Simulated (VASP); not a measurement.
# Magnetic order in a calculation of Pr

Pr (space group Cmcm, No. 63). Collinear spins, PBE in VASP. Arrows show the moments; their direction in space is only a way to draw them. Thin lines mark a cell that repeats in the calculation.

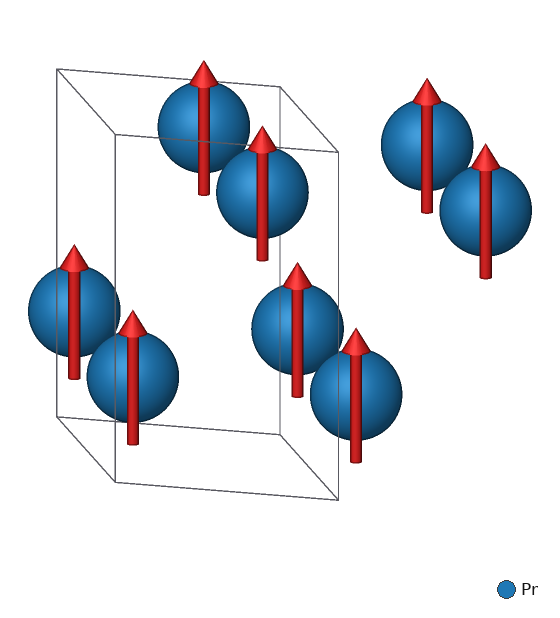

The Pr atoms carry 2.27 μB each, as VASP attributes them to the atoms. All Pr moments point the same way: the order is ferromagnetic. Whether this order is the lowest in energy takes runs of other orders to tell.

The underlying crystal structure is not the ambient form of Pr, or its cell was measured under non-ambient conditions.

The run (VASP, SCF, PBE, spin-polarised, Pr, 2 atoms, k-mesh 5×5×3, cutoff 410 eV) took 3 min on 1 MPI rank of AMD EPYC 7R43 (Zen 3), shared host.
